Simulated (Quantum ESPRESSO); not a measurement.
# InP: band edges against volume

How do the gap and the masses of InP follow its volume? The cell was relaxed beforehand at this level; its volume lies 5.1 % over that of the starting entry.

Main program and level: Quantum ESPRESSO 7.5; DFT PBE, scalar-relativistic, plane waves, PseudoDojo norm-conserving pseudopotentials, table sr-pbe-0.4.1-standard.

The database entry behind the starting cell differs from later determinations by our own check (0.1 to 0.3 % short, probably kX units), so it need not match the best structure at ambient conditions.

## 1. The structure

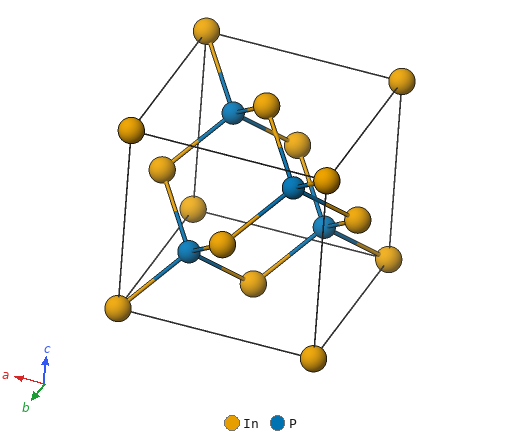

The starting structure, seen from a free direction (indium orange, phosphorus blue). This picture shows the conventional cell, with its axes. Bonds to atoms that aren't drawn are left out. Some periodic images of atoms are drawn too.

## 2. Ground state

The ground state of the cell from which the strained cells are made.

Input file scf.in:

```
&control
   calculation = 'scf'
   prefix = 'x'
   outdir = './tmp'
   pseudo_dir = './pseudo'
   tprnfor = .true.
   tstress = .true.
/
&system
   ibrav = 0
   nat = 2
   ntyp = 2
   ecutwfc = 70.0
   occupations = 'fixed'
   nbnd = 11
/
&electrons
   conv_thr = 1.0d-12
   mixing_beta = 0.7
   electron_maxstep = 100
/
ATOMIC_SPECIES
 In    114.8180  In.upf
 P      30.9738  P.upf
CELL_PARAMETERS angstrom
     0.000000000    2.979904443    2.979904443
     2.979904443    0.000000000    2.979904443
     2.979904443    2.979904443    0.000000000
ATOMIC_POSITIONS crystal
 In     0.000000000   0.000000000   0.000000000
 P      0.750000000   0.750000000   0.750000000
K_POINTS automatic
 6 6 6 0 0 0
```

On the command line:

```
> OMP_NUM_THREADS=1 mpirun -n 4 pw.x -nk 4 -in scf.in > scf.out
```

Output:

```text
Program PWSCF v.7.5

     This program is part of the open-source Quantum ESPRESSO suite
     for quantum simulation of materials; please cite
         "P. Giannozzi et al., J. Phys.:Condens. Matter 21 395502 (2009);
         "P. Giannozzi et al., J. Phys.:Condens. Matter 29 465901 (2017);
         "P. Giannozzi et al., J. Chem. Phys. 152 154105 (2020);
     in publications or presentations arising from this work. More details at

     Message from routine setup:
[...]
Total force =     0.000000     Total SCF correction =     0.000000

     Computing stress (Cartesian axis) and pressure

          total   stress  (Ry/bohr**3)                   (kbar)     P=        0.27
   0.00000185   0.00000000   0.00000000            0.27        0.00        0.00
   0.00000000   0.00000185   0.00000000            0.00        0.27        0.00
  -0.00000000   0.00000000   0.00000185           -0.00        0.00        0.27

     Writing all to output data dir ./tmp/x.save/ :
     XML data file, charge density, pseudopotentials, collected wavefunctions

   JOB DONE.
[key lines of the parts left out:]
!    total energy              =    -146.78862443 Ry
convergence has been achieved in  11 iterations
```

Wall time 4.5 s (4 MPI ranks of Arm Neoverse V2, shared host); peak memory 0.08 GiB.

Numbers from this step:

| Property | Result |
| --- | --- |
| free energy | -1997.1610 eV |
| energy per atom | -998.5805 eV |
| volume per atom | 26.46 Å³ |
| pressure | 0.02700 GPa |
| gap on the ground-state mesh | 0.4335 eV |

At this level the gap is 0.43 eV on the k-mesh of the self-consistent run, which can miss the band edges.

## 3. Cell, V/V0 = 1

The unstrained member of the series.

scf.in: that of step 2 with these lines changed.

```diff
@@ -13,7 +13,8 @@
    ecutwfc = 70.0
-   occupations = 'fixed'
-   nbnd = 11
+   occupations = 'smearing'
+   smearing = 'gaussian'
+   degauss = 0.001
 /
 &electrons
-   conv_thr = 1.0d-12
+   conv_thr = 1.0d-10
    mixing_beta = 0.7
```

Output:

```text
[banner, memory and clock lines left out]
Program PWSCF v.7.5

     Message from routine setup:
     using ibrav=0 with symmetry is DISCOURAGED, use correct ibrav instead

     G-vector sticks info

     bravais-lattice index     =            0
     lattice parameter (alat)  =       7.9637  a.u.
     unit-cell volume          =     357.1360 (a.u.)^3
     number of atoms/cell      =            2
     number of atomic types    =            2
[...]
Total force =     0.000000     Total SCF correction =     0.000000

     Computing stress (Cartesian axis) and pressure

          total   stress  (Ry/bohr**3)                   (kbar)     P=        0.27
   0.00000185  -0.00000000  -0.00000000            0.27       -0.00       -0.00
  -0.00000000   0.00000185  -0.00000000           -0.00        0.27       -0.00
  -0.00000000  -0.00000000   0.00000185           -0.00       -0.00        0.27

     XML data file, charge density, pseudopotentials, collected wavefunctions
[key lines of the parts left out:]
!    total energy              =    -146.78862443 Ry
the Fermi energy is     6.5985 ev
convergence has been achieved in  10 iterations
```

Elapsed: 4.7 s, on 4 MPI ranks; peak memory 0.08 GiB.

The pressure is 0.03 GPa.

The run ends at a pressure of 0.03 GPa.

## 4. Band edges, V/V0 = 1

Central differences along 13 directions give the curvature at each extremum. Two step lengths are used, which the caption names.

Input file bands.in:

```
&control
  verbosity = 'high'
   calculation = 'bands'
   prefix = 'x'
   outdir = './tmp'
   pseudo_dir = './pseudo'
/
&system
  nbnd = 17
   ibrav = 0
   nat = 2
   ntyp = 2
   ecutwfc = 70.0
   occupations = 'smearing'
   smearing = 'gaussian'
   degauss = 0.001
/
&electrons
  diago_full_acc = .true.
  diago_thr_init = 1.0d-9
   conv_thr = 1.0d-10
   mixing_beta = 0.7
   electron_maxstep = 100
/
ATOMIC_SPECIES
 In    114.8180  In.upf
 P      30.9738  P.upf
CELL_PARAMETERS angstrom
     0.000000000    2.979904443    2.979904443
     2.979904443    0.000000000    2.979904443
     2.979904443    2.979904443    0.000000000
ATOMIC_POSITIONS crystal
 In     0.000000000   0.000000000   0.000000000
 P      0.750000000   0.750000000   0.750000000
K_POINTS crystal
 159
   0.000000000  0.000000000  0.000000000 1
   0.000000000  0.003794132  0.003794132 1
   0.003794132  0.000000000  0.003794132 1
   0.003794132  0.003794132  0.000000000 1
   0.002682857  0.002682857  0.005365713 1
  -0.002682857  0.002682857  0.000000000 1
   0.002682857  0.005365713  0.002682857 1
  -0.002682857  0.000000000  0.002682857 1
      [... 151 more points cut here ...]
```

On the command line:

```
> OMP_NUM_THREADS=1 mpirun -n 4 pw.x -nk 4 -in bands.in > bands.out
```

Output:

```text
[banner, memory and clock lines left out]
Program PWSCF v.7.5

     Atomic positions and unit cell read from directory:
     ./tmp/x.save/

     Message from routine setup:
     using ibrav=0 with symmetry is DISCOURAGED, use correct ibrav instead

     G-vector sticks info

     bravais-lattice index     =            0
     lattice parameter (alat)  =       7.9637  a.u.
     unit-cell volume          =     357.1360 (a.u.)^3
     number of atoms/cell      =            2
     number of atomic types    =            2
     number of electrons       =        18.00
[...]
k = 0.0054 0.0000-0.0000 (  3527 PWs)   bands (ev):

    -7.6272  -7.6272  -7.6272  -7.5018  -7.5018  -4.6652   6.5153   6.5216
[...]
17.6393

          k = 0.0000 0.0054-0.0000 (  3527 PWs)   bands (ev):

[...]
17.6393

          k =-0.0000 0.0000 0.0054 (  3527 PWs)   bands (ev):

[...]
17.6393

     [... levels at further points cut ...]
          k = 0.0116-0.0116-0.0116 (  3527 PWs)   bands (ev):

    -7.6275  -7.6271  -7.6271  -7.5018  -7.5018  -4.6625   6.4329   6.5189
     6.5189   7.0365  10.6050  10.6106  10.6106  14.8936  15.8357  15.8357
    17.6212

     XML data file, pseudopotentials, collected wavefunctions
```

Elapsed: 37 s, on 4 MPI ranks; peak memory 0.08 GiB.

Principal masses from central differences at 0.008 and 0.03 1/Å; none where several bands meet, where no mass tensor could be fitted or where the gap at the point is too small for a parabola; 0.04 and 0.08 1/Å away from Γ, extrapolated to zero step, since the plane-wave count jumps with k. Band extrema:

| band | point | k1 | k2 | k3 | valleys in the zone | degeneracy | E - E_VBM (eV) | direct gap there (eV) | m1 (m_e) | m2 (m_e) | m3 (m_e) | DOS mass of one valley (m_e) | conductivity mass (m_e) | non-parabolicity (1/eV) |
| --- | --- | --- | --- | --- | --- | --- | --- | --- | --- | --- | --- | --- | --- | --- |
| conduction | Γ | 0 | 0 | 0 | 1 | 1 | 0.4336 | 0.4336 | 0.0357 | 0.0357 | 0.0357 | 0.0357 | 0.0357 | 2.3 |
| conduction | L | 0 | 0 | -0.5 | 4 | 1 | 1.374 | 2.274 | 0.138 | 0.138 | 2.13 | 0.344 | 0.201 | - |
| valence | Γ | 0 | 0 | 0 | 1 | 3 | 0 | 0.4336 | - | - | - | - | - | - |

The gap is 0.434 eV. Spin–orbit coupling, left out, would remix the top valence bands.

## 5. Cell, V/V0 = 0.98

The volume is imposed; shape and ions relax where symmetry leaves them free.

The cell differs from the one that the last finished run ended in (a 4.214 → 4.186 Å, b 4.214 → 4.186 Å, c 4.214 → 4.186 Å).

scf.in: that of step 3 with these lines changed.

```diff
@@ -26,5 +26,5 @@
 CELL_PARAMETERS angstrom
-     0.000000000    2.979904443    2.979904443
-     2.979904443    0.000000000    2.979904443
-     2.979904443    2.979904443    0.000000000
+     0.000000000    2.959904482    2.959904482
+     2.959904482    0.000000000    2.959904482
+     2.959904482    2.959904482    0.000000000
 ATOMIC_POSITIONS crystal
```

On the command line:

```
> OMP_NUM_THREADS=1 mpirun -n 4 pw.x -nk 4 -in scf.in > scf.out
```

Output:

```text
[banner, memory and clock lines left out]
Program PWSCF v.7.5

     Message from routine setup:
     using ibrav=0 with symmetry is DISCOURAGED, use correct ibrav instead

     G-vector sticks info

     bravais-lattice index     =            0
     lattice parameter (alat)  =       7.9103  a.u.
     unit-cell volume          =     349.9933 (a.u.)^3
     number of atoms/cell      =            2
     number of atomic types    =            2
[...]
Total force =     0.000000     Total SCF correction =     0.000000

     Computing stress (Cartesian axis) and pressure

          total   stress  (Ry/bohr**3)                   (kbar)     P=       12.95
   0.00008803  -0.00000000   0.00000000           12.95       -0.00        0.00
  -0.00000000   0.00008803  -0.00000000           -0.00       12.95       -0.00
  -0.00000000  -0.00000000   0.00008803           -0.00       -0.00       12.95

     XML data file, charge density, pseudopotentials, collected wavefunctions
[key lines of the parts left out:]
!    total energy              =    -146.78830622 Ry
the Fermi energy is     6.9098 ev
convergence has been achieved in  10 iterations
```

Wall time 4.6 s (4 MPI ranks); peak memory 0.17 GiB.

The pressure is 1.29 GPa.

The run ends at a pressure of 1.29 GPa.

## 6. Band edges, V/V0 = 0.98

Input file bands.in:

```
&control
  verbosity = 'high'
   calculation = 'bands'
   prefix = 'x'
   outdir = './tmp'
   pseudo_dir = './pseudo'
/
&system
  nbnd = 17
   ibrav = 0
   nat = 2
   ntyp = 2
   ecutwfc = 70.0
   occupations = 'smearing'
   smearing = 'gaussian'
   degauss = 0.001
/
&electrons
  diago_full_acc = .true.
  diago_thr_init = 1.0d-9
   conv_thr = 1.0d-10
   mixing_beta = 0.7
   electron_maxstep = 100
/
ATOMIC_SPECIES
 In    114.8180  In.upf
 P      30.9738  P.upf
CELL_PARAMETERS angstrom
     0.000000000    2.959904482    2.959904482
     2.959904482    0.000000000    2.959904482
     2.959904482    2.959904482    0.000000000
ATOMIC_POSITIONS crystal
 In     0.000000000   0.000000000   0.000000000
 P      0.750000000   0.750000000   0.750000000
K_POINTS crystal
 106
   0.000000000  0.000000000  0.000000000 1
   0.000000000  0.003768667  0.003768667 1
   0.003768667  0.000000000  0.003768667 1
   0.003768667  0.003768667  0.000000000 1
   0.002664850  0.002664850  0.005329701 1
  -0.002664850  0.002664850  0.000000000 1
   0.002664850  0.005329701  0.002664850 1
  -0.002664850  0.000000000  0.002664850 1
      [... 98 more points cut here ...]
```

On the command line:

```
> OMP_NUM_THREADS=1 mpirun -n 4 pw.x -nk 4 -in bands.in > bands.out
```

Output:

```text
[banner, memory and clock lines left out]
Program PWSCF v.7.5

     Atomic positions and unit cell read from directory:
     ./tmp/x.save/

     Message from routine setup:
     using ibrav=0 with symmetry is DISCOURAGED, use correct ibrav instead

     G-vector sticks info

     bravais-lattice index     =            0
     lattice parameter (alat)  =       7.9103  a.u.
     unit-cell volume          =     349.9933 (a.u.)^3
     number of atoms/cell      =            2
     number of atomic types    =            2
     number of electrons       =        18.00
[...]
k = 0.0053-0.0000 0.0000 (  3479 PWs)   bands (ev):

    -7.4161  -7.4161  -7.4161  -7.2817  -7.2817  -4.5479   6.7643   6.7693
[...]
17.9360

          k =-0.0000 0.0053 0.0000 (  3479 PWs)   bands (ev):

[...]
17.9360

          k = 0.0000-0.0000 0.0053 (  3479 PWs)   bands (ev):

[...]
17.9360

     [... levels at further points cut ...]
          k = 0.0115-0.0115-0.0115 (  3479 PWs)   bands (ev):

    -7.4164  -7.4159  -7.4159  -7.2817  -7.2817  -4.5451   6.6922   6.7665
     6.7665   7.3835  10.8560  10.8616  10.8616  15.2334  16.1159  16.1159
    17.9179

     XML data file, pseudopotentials, collected wavefunctions
```

It took 24 s on 4 MPI ranks; peak memory 0.17 GiB; 97 s of CPU time.

Principal masses from central differences at 0.008 and 0.03 1/Å; none where several bands meet, where no mass tensor could be fitted or where the gap at the point is too small for a parabola; 0.04 and 0.08 1/Å away from Γ, extrapolated to zero step, since the plane-wave count jumps with k. Band extrema:

| band | point | k1 | k2 | k3 | valleys in the zone | degeneracy | E - E_VBM (eV) | direct gap there (eV) | m1 (m_e) | m2 (m_e) | m3 (m_e) | DOS mass of one valley (m_e) | conductivity mass (m_e) | non-parabolicity (1/eV) |
| --- | --- | --- | --- | --- | --- | --- | --- | --- | --- | --- | --- | --- | --- | --- |
| conduction | Γ | 0 | 0 | 0 | 1 | 1 | 0.5446 | 0.5446 | 0.0438 | 0.0438 | 0.0438 | 0.0438 | 0.0438 | 1.8 |
| valence | Γ | 0 | 0 | 0 | 1 | 3 | 0 | 0.5446 | - | - | - | - | - | - |

The gap is 0.545 eV, +111 meV against the first member of the series.

## 7. Cell, V/V0 = 1.02

The cell differs from the one that the last finished run ended in (a 4.186 → 4.242 Å, b 4.186 → 4.242 Å, c 4.186 → 4.242 Å).

scf.in: that of step 5 with these lines changed.

```diff
@@ -26,5 +26,5 @@
 CELL_PARAMETERS angstrom
-     0.000000000    2.959904482    2.959904482
-     2.959904482    0.000000000    2.959904482
-     2.959904482    2.959904482    0.000000000
+     0.000000000    2.999639485    2.999639485
+     2.999639485    0.000000000    2.999639485
+     2.999639485    2.999639485    0.000000000
 ATOMIC_POSITIONS crystal
```

On the command line:

```
> OMP_NUM_THREADS=1 mpirun -n 4 pw.x -nk 4 -in scf.in > scf.out
```

Output:

```text
[banner, memory and clock lines left out]
Program PWSCF v.7.5

     Message from routine setup:
     using ibrav=0 with symmetry is DISCOURAGED, use correct ibrav instead

     G-vector sticks info

     bravais-lattice index     =            0
     lattice parameter (alat)  =       8.0165  a.u.
     unit-cell volume          =     364.2787 (a.u.)^3
     number of atoms/cell      =            2
     number of atomic types    =            2
[...]
Total force =     0.000000     Total SCF correction =     0.000000

     Computing stress (Cartesian axis) and pressure

          total   stress  (Ry/bohr**3)                   (kbar)     P=      -11.05
  -0.00007509   0.00000000  -0.00000000          -11.05        0.00       -0.00
   0.00000000  -0.00007509   0.00000000            0.00      -11.05        0.00
  -0.00000000   0.00000000  -0.00007509           -0.00        0.00      -11.05

     XML data file, charge density, pseudopotentials, collected wavefunctions
[key lines of the parts left out:]
!    total energy              =    -146.78836047 Ry
the Fermi energy is     6.4823 ev
convergence has been achieved in  10 iterations
```

Wall time 4.8 s (4 MPI ranks); peak memory 0.17 GiB; 19 s of CPU time.

The pressure is -1.10 GPa.

The run ends at a pressure of -1.10 GPa.

## 8. Band edges, V/V0 = 1.02

Input file bands.in:

```
&control
  verbosity = 'high'
   calculation = 'bands'
   prefix = 'x'
   outdir = './tmp'
   pseudo_dir = './pseudo'
/
&system
  nbnd = 17
   ibrav = 0
   nat = 2
   ntyp = 2
   ecutwfc = 70.0
   occupations = 'smearing'
   smearing = 'gaussian'
   degauss = 0.001
/
&electrons
  diago_full_acc = .true.
  diago_thr_init = 1.0d-9
   conv_thr = 1.0d-10
   mixing_beta = 0.7
   electron_maxstep = 100
/
ATOMIC_SPECIES
 In    114.8180  In.upf
 P      30.9738  P.upf
CELL_PARAMETERS angstrom
     0.000000000    2.999639485    2.999639485
     2.999639485    0.000000000    2.999639485
     2.999639485    2.999639485    0.000000000
ATOMIC_POSITIONS crystal
 In     0.000000000   0.000000000   0.000000000
 P      0.750000000   0.750000000   0.750000000
K_POINTS crystal
 106
   0.000000000  0.000000000  0.000000000 1
   0.000000000  0.003819260  0.003819260 1
   0.003819260  0.000000000  0.003819260 1
   0.003819260  0.003819260  0.000000000 1
   0.002700624  0.002700624  0.005401249 1
  -0.002700624  0.002700624  0.000000000 1
   0.002700624  0.005401249  0.002700624 1
  -0.002700624  0.000000000  0.002700624 1
      [... 98 more points cut here ...]
```

On the command line:

```
> OMP_NUM_THREADS=1 mpirun -n 4 pw.x -nk 4 -in bands.in > bands.out
```

Output:

```text
[banner, memory and clock lines left out]
Program PWSCF v.7.5

     Atomic positions and unit cell read from directory:
     ./tmp/x.save/

     Message from routine setup:
     using ibrav=0 with symmetry is DISCOURAGED, use correct ibrav instead

     G-vector sticks info

     bravais-lattice index     =            0
     lattice parameter (alat)  =       8.0165  a.u.
     unit-cell volume          =     364.2787 (a.u.)^3
     number of atoms/cell      =            2
     number of atomic types    =            2
     number of electrons       =        18.00
[...]
k = 0.0054-0.0000 0.0000 (  3663 PWs)   bands (ev):

    -7.8318  -7.8318  -7.8318  -7.7148  -7.7148  -4.7784   6.2760   6.2844
[...]
17.3534

          k =-0.0000 0.0054 0.0000 (  3663 PWs)   bands (ev):

[...]
17.3534

          k = 0.0000-0.0000 0.0054 (  3663 PWs)   bands (ev):

[...]
17.3534

     [... levels at further points cut ...]
          k = 0.0117-0.0117-0.0117 (  3671 PWs)   bands (ev):

    -7.8320  -7.8317  -7.8317  -7.7148  -7.7148  -4.7758   6.1800   6.2816
     6.2816   6.7064  10.3630  10.3688  10.3688  14.5674  15.5661  15.5661
    17.3353

     XML data file, pseudopotentials, collected wavefunctions
```

Wall time 25 s (4 MPI ranks); peak memory 0.17 GiB; 1.7 min of CPU time.

Principal masses from central differences at 0.008 and 0.03 1/Å; none where several bands meet, where no mass tensor could be fitted or where the gap at the point is too small for a parabola; 0.04 and 0.08 1/Å away from Γ, extrapolated to zero step, since the plane-wave count jumps with k. Band extrema:

| band | point | k1 | k2 | k3 | valleys in the zone | degeneracy | E - E_VBM (eV) | direct gap there (eV) | m1 (m_e) | m2 (m_e) | m3 (m_e) | DOS mass of one valley (m_e) | conductivity mass (m_e) | non-parabolicity (1/eV) |
| --- | --- | --- | --- | --- | --- | --- | --- | --- | --- | --- | --- | --- | --- | --- |
| conduction | Γ | 0 | 0 | 0 | 1 | 1 | 0.3249 | 0.3249 | 0.0275 | 0.0275 | 0.0275 | 0.0275 | 0.0275 | 2.9 |
| valence | Γ | 0 | 0 | 0 | 1 | 3 | 0 | 0.3249 | - | - | - | - | - | - |

The gap is 0.325 eV, -109 meV against the first member of the series.

## 9. Cell, V/V0 = 0.96

The cell differs from the one that the last finished run ended in (a 4.242 → 4.157 Å, b 4.242 → 4.157 Å, c 4.242 → 4.157 Å).

scf.in: that of step 7 with these lines changed.

```diff
@@ -26,5 +26,5 @@
 CELL_PARAMETERS angstrom
-     0.000000000    2.999639485    2.999639485
-     2.999639485    0.000000000    2.999639485
-     2.999639485    2.999639485    0.000000000
+     0.000000000    2.939630527    2.939630527
+     2.939630527    0.000000000    2.939630527
+     2.939630527    2.939630527    0.000000000
 ATOMIC_POSITIONS crystal
```

On the command line:

```
> OMP_NUM_THREADS=1 mpirun -n 4 pw.x -nk 4 -in scf.in > scf.out
```

Output:

```text
[banner, memory and clock lines left out]
Program PWSCF v.7.5

     Message from routine setup:
     using ibrav=0 with symmetry is DISCOURAGED, use correct ibrav instead

     G-vector sticks info

     bravais-lattice index     =            0
     lattice parameter (alat)  =       7.8561  a.u.
     unit-cell volume          =     342.8505 (a.u.)^3
     number of atoms/cell      =            2
     number of atomic types    =            2
[...]
Total force =     0.000000     Total SCF correction =     0.000000

     Computing stress (Cartesian axis) and pressure

          total   stress  (Ry/bohr**3)                   (kbar)     P=       27.15
   0.00018453   0.00000000  -0.00000000           27.15        0.00       -0.00
   0.00000000   0.00018453   0.00000000            0.00       27.15        0.00
   0.00000000   0.00000000   0.00018453            0.00        0.00       27.15

     XML data file, charge density, pseudopotentials, collected wavefunctions
[key lines of the parts left out:]
!    total energy              =    -146.78733566 Ry
the Fermi energy is     7.6099 ev
convergence has been achieved in   9 iterations
```

It took 4.3 s on 4 MPI ranks; peak memory 0.17 GiB; 17 s of CPU time.

The pressure is 2.71 GPa.

The run ends at a pressure of 2.71 GPa.

[end of part 1 of 3]

[Launcher and loader lines and one remark on files are left out of these logs.]

[Logs are printed without paths, hosts, clocks, repeated set-up lines and the standing remarks that a program may print on its own settings, such as how far it seeks lower states.]

[Hosts, paths, dates, database ids (printed as entryN), source tags and the programs' standing remarks are cut or masked in the printed files.]
